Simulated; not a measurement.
# Ca_Si in Si3N4 (P6_3/m), charge −2

How does the lattice of Si3N4 (P6_3/m) respond to Ca_Si at charge −2, and which states lie at the filling edge? The model is a cell of 126 host atoms with 1 Si taken out and 1 Ca put in.

Method: plane-wave PAW DFT, PBEsol; relaxation and single points of a defect supercell at fixed charge in a uniform background.

### 1. Set-up

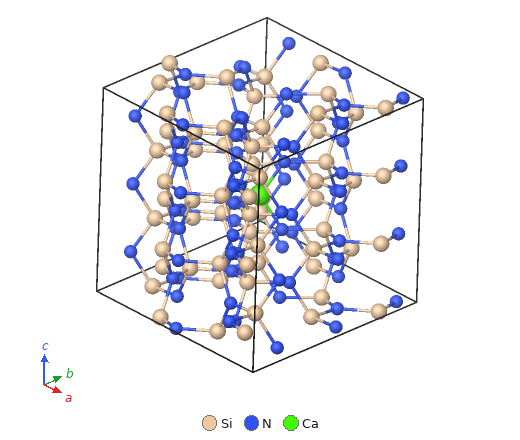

The cell as given, slightly off an axis (silicon light orange, nitrogen blue, calcium green). Some periodic images of atoms are drawn too.

The cell holds 126 atoms: 53 Si, 72 N and 1 Ca. Cell: a = 13.206 Å, b = 13.206 Å, c = 8.731 Å, α = 90.0°, β = 90.0°, γ = 120.0°. It derives from Si3N4 (space group P6_3/m). Nearest the centre at fractional (0.353, 0.473, 0.583): Ca44 at 0.00 Å, N62 at 1.73 Å, N113 at 1.74 Å, N71 at 1.74 Å, N67 at 1.74 Å, Si86 at 2.91 Å, Si2 at 2.91 Å, Si56 at 3.00 Å. The cell carries charge −2.

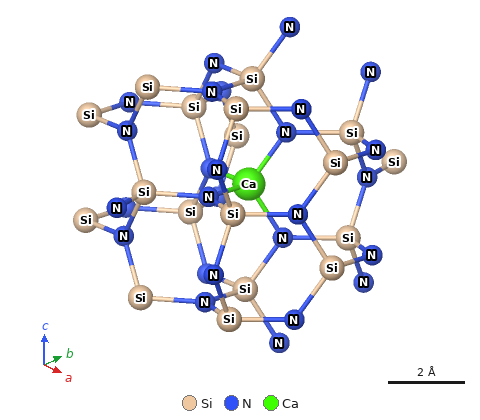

The atoms within 5 Å of the centre.

Known beforehand: the electronic dielectric constant, (4.29, 4.29, 4.37), and the static one, (8.29, 8.29, 8.25), from a response run on this crystal (DFPT, PBEsol) at that run's own cell.

The cell's shortest repeat is 8.7 Å.

### 2. Relaxation, PBEsol

Random displacements of about 0.05 Å break the site symmetry at the start, so that the relaxation can reach a distorted minimum if there is one. Forces are taken at one point at (¼, ¼, ¼). The cell holds 2 electrons more than the neutral one, with a uniform background that keeps it neutral on the whole.

Input file qm2.relax/input.yaml:

```yaml
crystal:
  lattice:
    - [11.43668588, 6.60297367, 0.0]
    - [-11.43668588, 6.60297367, 0.0]
    - [0.0, 0.0, 2.91025578]
  atoms:
    - { symbol: Si, position: [0.01950046, 0.80655545, 0.75] }
    - { symbol: Si, position: [0.3528338, 0.47322211, 0.75] }
    - { symbol: Si, position: [0.68616713, 0.13988878, 0.75] }
    - { symbol: Si, position: [0.21294502, 0.01950046, 0.25] }
    - { symbol: Si, position: [0.54627835, 0.68616713, 0.25] }
    - { symbol: Si, position: [0.87961168, 0.3528338, 0.25] }
    - { symbol: Si, position: [0.13988878, 0.45372165, 0.25] }
    - { symbol: Si, position: [0.47322211, 0.12038832, 0.25] }
    - { symbol: Si, position: [0.80655545, 0.78705498, 0.25] }
    - { symbol: Si, position: [0.19344455, 0.21294502, 0.75] }
    - { symbol: Si, position: [0.52677789, 0.87961168, 0.75] }
    - { symbol: Si, position: [0.86011122, 0.54627835, 0.75] }
    - { symbol: Si, position: [0.12038832, 0.6471662, 0.75] }
    - { symbol: Si, position: [0.45372165, 0.31383287, 0.75] }
    - { symbol: Si, position: [0.78705498, 0.98049954, 0.75] }
    - { symbol: Si, position: [0.31383287, 0.86011122, 0.25] }
    - { symbol: Si, position: [0.6471662, 0.52677789, 0.25] }
    - { symbol: Si, position: [0.98049954, 0.19344455, 0.25] }
    - { symbol: "N", position: [0.0, 0.66666667, 0.75] }
    - { symbol: "N", position: [0.33333333, 0.33333333, 0.75] }
    - { symbol: "N", position: [0.66666667, 0.0, 0.75] }
    - { symbol: "N", position: [0.0, 0.33333333, 0.25] }
    - { symbol: "N", position: [0.33333333, 0.0, 0.25] }
    - { symbol: "N", position: [0.66666667, 0.66666667, 0.25] }
    - { symbol: "N", position: [0.21345843, 0.45653274, 0.75] }
    - { symbol: "N", position: [0.54679176, 0.12319941, 0.75] }
    - { symbol: "N", position: [0.8801251, 0.78986608, 0.75] }
    - { symbol: "N", position: [0.09025902, 0.8801251, 0.25] }
    - { symbol: "N", position: [0.42359235, 0.54679176, 0.25] }
    - { symbol: "N", position: [0.75692569, 0.21345843, 0.25] }
    - { symbol: "N", position: [0.12319941, 0.57640765, 0.25] }
    - { symbol: "N", position: [0.45653274, 0.24307431, 0.25] }
    - { symbol: "N", position: [0.78986608, 0.90974098, 0.25] }
    - { symbol: "N", position: [0.21013392, 0.09025902, 0.75] }
    - { symbol: "N", position: [0.54346726, 0.75692569, 0.75] }
    - { symbol: "N", position: [0.87680059, 0.42359235, 0.75] }
    - { symbol: "N", position: [0.1198749, 0.21013392, 0.25] }
    - { symbol: "N", position: [0.45320824, 0.87680059, 0.25] }
    - { symbol: "N", position: [0.78654157, 0.54346726, 0.25] }
    - { symbol: "N", position: [0.24307431, 0.78654157, 0.75] }
    - { symbol: "N", position: [0.57640765, 0.45320824, 0.75] }
    - { symbol: "N", position: [0.90974098, 0.1198749, 0.75] }
  supercell: [1, 1, 3]
  defects: [{ substitution: { at: 43, symbol: Ca } }]
total_charge: -2
basis:
  ecutwfc: 420
  xc_grid: 2
hamiltonian:
  xc: pbesol
  pseudopotentials: { kind: paw, paw: { folder: soft_1 }, xc_functional: pbe }
kpoints:
  mp_grid: { grid: [1, 1, 1], shift: [0.25, 0.25, 0.25] }
scf:
  occupations: { method: fixed }
  max_iter: 60
output:
  forces: true
  charged_corrections: { epsilon: [4.29, 4.29, 4.37], static_epsilon: [8.29, 8.29, 8.25] }
relax:
  f_tol: 0.02
  max_steps: 80
  random_displacement: { amplitude: 0.05, seed: 4462 }
checkpoint:
  write: "../qm2.relax.run"
  compress: false
  write_wavefunctions: true
  write_every: 100000
```

Command:

```sh
$ dft run input.yaml --threads 4 --pin off --max-ram 15073MiB --backend cpu --events-out ev --progress --plain --runs-dir out
```

Numbers of over 12 decimals in the logs are rounded to 6 here.

The log of the run:

```text
[... repeated set-up lines and file paths are left out, and long positions are rounded to six places ...]
Engine: dft, x86_64-unknown-linux-gnu
Pseudopotentials: kind: paw
Pseudopotential: Si, paw, valence charge 4, recommended cutoff 420 eV (normal), soft_1/Si.paw
Pseudopotential: N, paw, valence charge 5, recommended cutoff 420 eV (normal), soft_1/N.paw
Pseudopotential: Ca, paw, valence charge 10, recommended cutoff 420 eV (normal), soft_1/Ca.paw
Functional definition: PBEsol
  exchange = pbesol_x
  correlation = pbesol_c
Crystal: 126 atoms, lattice volume = 1318.628 Å³
Basis set: ecut = 420 eV, 25805 PW (Γ), exchange–correlation on 180×180×120 points (8 copies of the dense FFT grid, shifted against one another)
Bands: 418, of which v1, the nominal top of the filled ones, is band 292 counted from 1 (291 counted from 0)
Symmetry: 1 space group operations
k-points: 1
Non-local potential: Si, projectors of the file, l = 0: 2, l = 1: 2, l = 2: 1
Non-local potential: N, projectors of the file, l = 0: 2, l = 1: 2, l = 2: 1
Non-local potential: Ca, projectors of the file, l = 0: 3, l = 1: 2, l = 2: 2
PAW form: soft (Blöchl's): semilocal exchange-correlation on the pseudo side does not see the compensation charge
PAW frozen core: Si, regenerated for the run's functional, and the local potential with it (the file was generated under x = pbe(κ = 0.804, μ = 0.219515), c = pbe(β = 0.066725))
PAW frozen core: N, regenerated for the run's functional, and the local potential with it (the file was generated under x = pbe(κ = 0.804, μ = 0.219515), c = pbe(β = 0.066725))
PAW frozen core: Ca, regenerated for the run's functional, and the local potential with it (the file was generated under x = pbe(κ = 0.804, μ = 0.219515), c = pbe(β = 0.066725))
PAW one-centre angular grid: Si, 110 points (default); XC on 64 Gauss nodes
PAW one-centre angular grid: N, 110 points (default); XC on 64 Gauss nodes
PAW one-centre angular grid: Ca, 110 points (default); XC on 64 Gauss nodes
Initial density: superposition of atomic densities (chi_scale 0.1, normalization cell, long waves kept (reshape's long-wave potential 0.40 eV rms))
Initial wavefunctions: pseudopotential atomic-orbital guess
Functional: x = pbesol(κ = 0.804, μ = 0.123457), c = pbesol(β = 0.046)
SCF iter   1: F=—  HF=-62210.428133 eV  |F-HF|=—  |Δ(HF+E_count)|=         —  Δρ=1.47e-1  dr2=3.50e2  ethr=3.10e-3  ⟨swp⟩=7.0  Hψ=1959  notcnv=0  defer=122
preconditioner: auto → Resta (q_TF=auto, 2.382 Å⁻¹)  ε∞=3.6  [insulator: Δε(μ)=2.702 eV  Ē_g=15.230 eV  n_scr=282 (ndim 8)  ℏωp=24.5 eV  f_vac=0.010  ε∞_Penn≈3.6]
SCF iter   2: F=—  HF=-62105.974833 eV  |F-HF|=—  |Δ(HF+E_count)|=    1.04e2  Δρ=4.90e-2  dr2=2.54e1  ethr=3.10e-3  ⟨swp⟩=7.0  Hψ=960  notcnv=0  defer=124
SCF iter   3: F=—  HF=-62100.503181 eV  |F-HF|=—  |Δ(HF+E_count)|=    5.47e0  Δρ=2.32e-2  dr2=4.39e0  ethr=3.10e-3  ⟨swp⟩=5.0  Hψ=451  notcnv=0  defer=123
SCF iter   4: F=—  HF=-62099.731598 eV  |F-HF|=—  |Δ(HF+E_count)|=   7.72e-1  Δρ=4.65e-3  dr2=3.95e-1  ethr=7.52e-4  ⟨swp⟩=3.0  Hψ=721  notcnv=0  defer=124
SCF iter   5: F=—  HF=-62099.692431 eV  |F-HF|=—  |Δ(HF+E_count)|=   3.92e-2  Δρ=1.86e-3  dr2=5.44e-2  ethr=6.77e-5  ⟨swp⟩=4.0  Hψ=595  notcnv=0  defer=124
SCF iter   6: F=—  HF=-62099.703231 eV  |F-HF|=—  |Δ(HF+E_count)|=   1.08e-2  Δρ=6.70e-4  dr2=8.10e-3  ethr=9.32e-6  ⟨swp⟩=2.0  Hψ=648  notcnv=0  defer=124
SCF iter   7: F=—  HF=-62099.708301 eV  |F-HF|=—  |Δ(HF+E_count)|=   5.07e-3  Δρ=2.42e-4  dr2=1.21e-3  ethr=1.39e-6  ⟨swp⟩=2.0  Hψ=592  notcnv=0  defer=124
SCF iter   8: F=—  HF=-62099.709620 eV  |F-HF|=—  |Δ(HF+E_count)|=   1.32e-3  Δρ=1.24e-4  dr2=2.61e-4  ethr=2.06e-7  ⟨swp⟩=2.0  Hψ=565  notcnv=0  defer=124
SCF iter   9: F=—  HF=-62099.709846 eV  |F-HF|=—  |Δ(HF+E_count)|=   2.26e-4  Δρ=3.27e-5  dr2=1.82e-5  ethr=4.47e-8  ⟨swp⟩=2.0  Hψ=532  notcnv=0  defer=124
SCF iter  10: F=-62099.709878 eV  HF=-62099.709878 eV  |F-HF|=3.69e-7  |Δ(HF+E_count)|=   3.20e-5  Δρ=1.62e-5  dr2=3.53e-6  ethr=1.71e-9  ⟨swp⟩=5.0  Hψ=1265  notcnv=0
SCF 1 converged in 10 iterations: F = -62099.709878 eV  dr2 = 3.53e-6
  greatest PAW one-centre occupation: 0.997 electrons in one spin orbital (limit 2), on the Ca atom at site 43 (counted from 0), in its partial waves of l = 0
relax step   1: F+E_penalty+E_count = -62099.70987805 eV  Δ(F+E_penalty+E_count) = +0.000e0 eV  max|allowed force component| = 1.344e1 eV/Å  Δτ_max = 0.0000 Å  (10 SCF iters, dr2 threshold 1.00e-5 eV, accepted)
[... the SCF cycles and remarks between the steps are left out from here to the last step ...]
relax step   2: F+E_penalty+E_count = -62109.34970783 eV  Δ(F+E_penalty+E_count) = -9.640e0 eV  max|allowed force component| = 6.270e0 eV/Å  Δτ_max = 0.1760 Å  (6 SCF iters, dr2 threshold 1.00e-4 eV, accepted)
relax step   3: F+E_penalty+E_count = -62113.27756422 eV  Δ(F+E_penalty+E_count) = -3.928e0 eV  max|allowed force component| = 8.920e-1 eV/Å  Δτ_max = 0.1785 Å  (6 SCF iters, dr2 threshold 1.00e-4 eV, accepted)
relax step   4: F+E_penalty+E_count = -62113.43313784 eV  Δ(F+E_penalty+E_count) = -1.556e-1 eV  max|allowed force component| = 6.380e-1 eV/Å  Δτ_max = 0.1767 Å  (6 SCF iters, dr2 threshold 4.97e-5 eV, accepted)
relax step   5: F+E_penalty+E_count = -62113.44678743 eV  Δ(F+E_penalty+E_count) = -1.365e-2 eV  max|allowed force component| = 5.621e-1 eV/Å  Δτ_max = 0.1578 Å  (6 SCF iters, dr2 threshold 2.54e-5 eV, accepted)
relax step   6: F+E_penalty+E_count = -62113.33994973 eV  Δ(F+E_penalty+E_count) = +1.068e-1 eV  max|allowed force component| = 6.274e-1 eV/Å  Δτ_max = 0.2000 Å  (6 SCF iters, dr2 threshold 1.00e-4 eV, rejected (line search))
relax step   7: F+E_penalty+E_count = -62113.50066488 eV  Δ(F+E_penalty+E_count) = -5.388e-2 eV  max|allowed force component| = 6.901e-2 eV/Å  Δτ_max = 0.0868 Å  (8 SCF iters, accepted)
SCF iter   1: F=—  HF=-62113.504050 eV  |F-HF|=—  |Δ(HF+E_count)|=         —  Δρ=5.23e-4  dr2=3.62e-3  ethr=5.41e-6  ⟨swp⟩=5.0  Hψ=810  notcnv=0  defer=124
SCF iter   2: F=—  HF=-62113.503092 eV  |F-HF|=—  |Δ(HF+E_count)|=   9.58e-4  Δρ=2.59e-4  dr2=7.29e-4  ethr=6.20e-7  ⟨swp⟩=2.0  Hψ=717  notcnv=0  defer=124
SCF iter   3: F=—  HF=-62113.502895 eV  |F-HF|=—  |Δ(HF+E_count)|=   1.98e-4  Δρ=8.36e-5  dr2=9.04e-5  ethr=1.25e-7  ⟨swp⟩=2.0  Hψ=588  notcnv=0  defer=121
SCF iter   4: F=—  HF=-62113.502114 eV  |F-HF|=—  |Δ(HF+E_count)|=   7.81e-4  Δρ=2.14e-5  dr2=4.81e-6  ethr=1.55e-8  ⟨swp⟩=2.0  Hψ=588  notcnv=0  defer=121
SCF iter   5: F=—  HF=-62113.502113 eV  |F-HF|=—  |Δ(HF+E_count)|=   2.42e-8  Δρ=5.75e-6  dr2=3.85e-7  ethr=8.24e-10  ⟨swp⟩=2.0  Hψ=589  notcnv=0  defer=121
SCF iter   6: F=-62113.502114 eV  HF=-62113.502114 eV  |F-HF|=1.60e-8  |Δ(HF+E_count)|=   1.25e-7  Δρ=2.32e-6  dr2=6.75e-8  ethr=1.71e-11  ⟨swp⟩=4.0  Hψ=1294  notcnv=0
SCF 8 converged in 6 iterations: F = -62113.502114 eV  dr2 = 6.75e-8
relax step   8: F+E_penalty+E_count = -62113.50211360 eV  Δ(F+E_penalty+E_count) = -1.449e-3 eV  max|allowed force component| = 1.586e-2 eV/Å  Δτ_max = 0.0139 Å  (6 SCF iters, accepted)
NSCF: frozen V_eff on 1 k-points
the band table was solved once a step of the walk had ended and its energy, with any forces and stress, was formed, with the checks that follow a solve (2208 applications of the Hamiltonian). They found nothing against the state; [...]
SCF converged after 6 iterations
Free energy (F): -62113.502114 eV
Harris-Foulkes:  -62113.502114 eV  (|F-HF|=1.60e-8)
Internal energy: -62113.502114 eV  (E = F + TS)
E sigma→0 (E₀):  -62113.502114 eV
Fermi energy:    8.370249 eV
--- Per-component energies (eV) ---
  E_band       = 426.385197
  E_kinetic    = 12228.805780
  E_local      = -18994.840283  (includes V_loc(G=0)·N_el)
  E_nonlocal   = 3756.299618
  E_hartree    = 6696.258648
  E_xc         = -7475.445228
  E_vxc        = -8281.545190  (∫ρ·V_xc dr)
  E_paw        = -36146.799718  (= ΣΔE_a)
  E_vpaw       = -1674.920630  (= ΣTr[D̂ρ^β])
  E_aug_tail   = 0.064915  (compensation charges beyond the density's cutoff)
  E_ewald      = -22181.660472
  E_core_change = 3.814626  (= ΣΔE_core)
  E_smearing   = -0.000000  (= −TS)
  E_closure    = 0.000000  (closes the sum)
  E_deformation_potential = -32.832996  (in the stress; not in F)
  Σ components = -62113.502114   (vs F -62113.502114, Δ=0.00e0)
--- Forces (eV/Å), atoms counted from 1 ---
  atom   1  Si    -0.00206254     0.00371167    -0.00338697
  atom   2  Si     0.01585737    -0.00497658    -0.00199137
  [... 41 atoms left out ...]
  atom  44  Ca     0.01297252    -0.00157740    -0.00109080
  [... 2 atoms left out ...]
  atom  47  Si    -0.00091599    -0.00014853    -0.00334705
  [... 4 atoms left out ...]
  atom  52  Si    -0.00454605     0.00529377    -0.00113580
  [... 3 atoms left out ...]
  atom  56  Si     0.01327855     0.00184690    -0.00113594
  [... 5 atoms left out ...]
  atom  62  N      0.00893739    -0.00880182     0.00218131
  [... 4 atoms left out ...]
  atom  67  N      0.01020124     0.01553121     0.00124393
  [... 3 atoms left out ...]
  atom  71  N     -0.00847920    -0.00226886     0.01101961
  [... 14 atoms left out ...]
  atom  86  Si     0.01415779    -0.00352152     0.00355734
  [... 26 atoms left out ...]
  atom 113  N     -0.00951828    -0.00597331    -0.01384018
  [... 13 atoms left out ...]
  max |Σ_I F_I| component: 6.65e-5 eV/Å
--- Charged-cell corrections in eV (Makov–Payne, q = -2.000 e, ε = [8.290, 8.290, 8.250]) ---
  F (periodic)     = -62113.502114  (uncorrected; the corrections below are reported, never added to it)
  E_corr1          = +0.873158  (monopole, q²α_M/2ε̄L, of the cell on which ε is isotropic)
  F Makov-Payne    = -62112.628956  (F + E_corr1; no measured alignment; for a localised charge, not one spread in a band: unchecked)
  no potential alignment in this run, which stands beside a crystal: run the host's input off dft write-host-input, and read the two finished runs by dft place-levels (neither reads a slab, a wire or a sheet, whose cell leaves a vacuum)
--- Band table (eV) ---
  k-point 0: bands = ["-28.0658", "-9.9571", "-9.9173", "-9.8076", [... 410 left out ...] "17.1789", "17.2020", "17.2359", "17.2675"]
--- Relaxed structure (8 steps of the walk, 7 accepted, 0 SCFs on fresh bases) ---
  F+E_penalty+E_count = -62113.50211360 eV   max|allowed force component| = 1.586e-2 eV/Å
  atoms:
    - { symbol: Si, position: [0.019075, 0.804733, 0.247630] }
    - { symbol: Si, position: [0.354504, 0.477722, 0.247292] }
    [... 41 atoms left out ...]
    - { symbol: Ca, position: [0.363155, 0.472790, 0.583089] }
    [... 2 atoms left out ...]
    - { symbol: Si, position: [0.554186, 0.692659, 0.409558] }
    [... 4 atoms left out ...]
    - { symbol: Si, position: [0.187640, 0.200497, 0.583038] }
    [... 3 atoms left out ...]
    - { symbol: Si, position: [0.454517, 0.306829, 0.583034] }
    [... 5 atoms left out ...]
    - { symbol: N, position: [0.326484, 0.297623, 0.582966] }
    [... 4 atoms left out ...]
    - { symbol: N, position: [0.193570, 0.453260, 0.583020] }
    [... 3 atoms left out ...]
    - { symbol: N, position: [0.446258, 0.559458, 0.380753] }
    [... 14 atoms left out ...]
    - { symbol: Si, position: [0.354511, 0.477722, 0.918799] }
    [... 26 atoms left out ...]
    - { symbol: N, position: [0.446311, 0.559492, 0.785406] }
    [... 13 atoms left out ...]
```

It took 4.1 min on 4 threads of Intel Xeon Platinum 8259CL at 2.50GHz (Skylake/Cascade Lake), shared host; peak memory 3.2 GiB; 15 min of CPU time.

Relaxation path:

| step | energy less that of the first step (eV) | largest force component (eV/Å) |
| --- | --- | --- |
| 1 | 0.0000 | 13.4374 |
| 2 | -9.6398 | 6.2702 |
| 3 | -13.5677 | 0.8920 |
| 4 | -13.7233 | 0.6380 |
| 5 | -13.7369 | 0.5621 |
| 6 | -13.6301 | 0.6274 |
| 7 | -13.7908 | 0.0690 |
| 8 | -13.7922 | 0.0159 |

Relaxation step 6 was tried and not accepted.

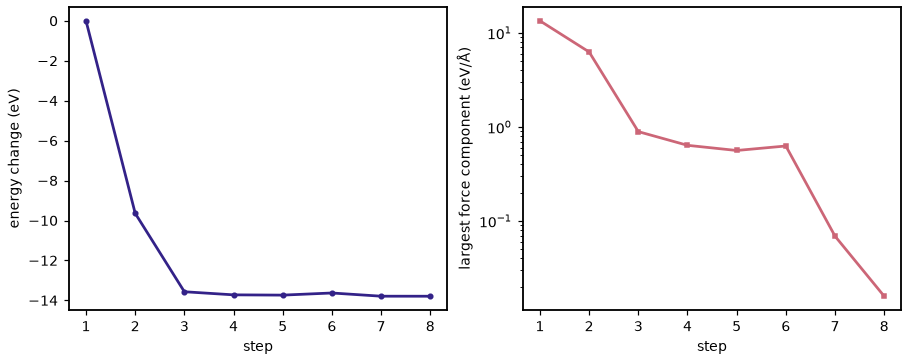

Energy and largest force along the relaxation.

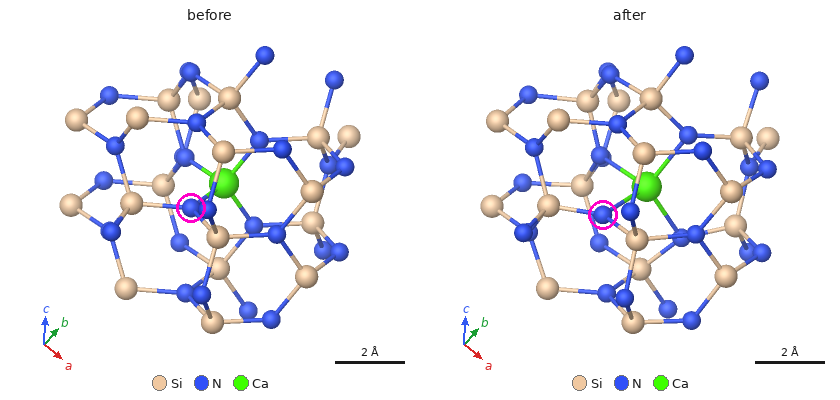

Before and after: the atoms that start within 5 Å of the centre. N62, which moves most, is ringed if it is among them.

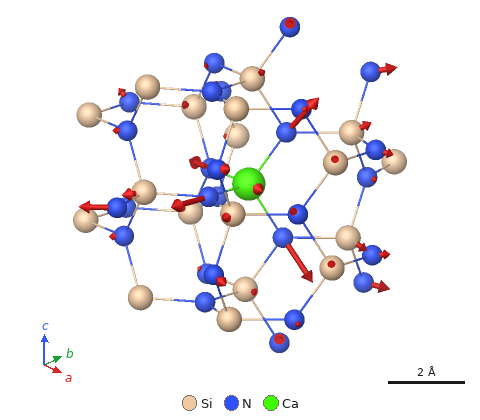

Displacements in the relaxation from the typed sites near the centre, exaggerated, the mean shift taken out; the longest in the cell stands for 0.43 Å.

The atoms that moved most (Å, from the sites as typed, ahead of the random displacement, the mean shift of all atoms taken out):

| atom | dx | dy | dz | length |
| --- | --- | --- | --- | --- |
| N62 | 0.328 | -0.280 | -0.001 | 0.431 |
| N113 | 0.113 | 0.235 | 0.312 | 0.406 |
| N71 | 0.112 | 0.234 | -0.311 | 0.405 |
| N76 | 0.006 | -0.267 | 0.000 | 0.267 |
| N67 | -0.192 | -0.152 | 0.000 | 0.245 |
| N119 | 0.002 | 0.165 | 0.036 | 0.169 |
| N35 | 0.002 | 0.165 | -0.036 | 0.169 |
| Si52 | 0.074 | -0.119 | 0.000 | 0.140 |

The largest force component ends at 0.0159 eV/Å, within the tolerance of 0.02 eV/Å. The energy fell by 13.79 eV, counted from the randomly displaced start.

Neighbours of Ca44 at the end:

| atom | distance (Å) |
| --- | --- |
| N71 | 2.093 |
| N113 | 2.093 |
| N62 | 2.113 |
| N67 | 2.122 |
| N83 | 2.896 |
| Si86 | 2.935 |
| Si2 | 2.936 |
| Si56 | 2.984 |

[end of part 1 of 2]

[Logs are printed without paths, hosts, clocks, repeated set-up lines and the standing remarks that a program may print on its own settings, such as how far it seeks lower states.]

[Hosts, paths, dates, database ids (printed as entryN), source tags and the programs' standing remarks are cut or masked in the printed files.]

[A defect's name tells the site on which it was built; relaxed atoms can leave that site.]

[For some hosts the program warned that the k-mesh of the response run may be too coarse for force constants and the static dielectric constant; such warnings are not shown here.]
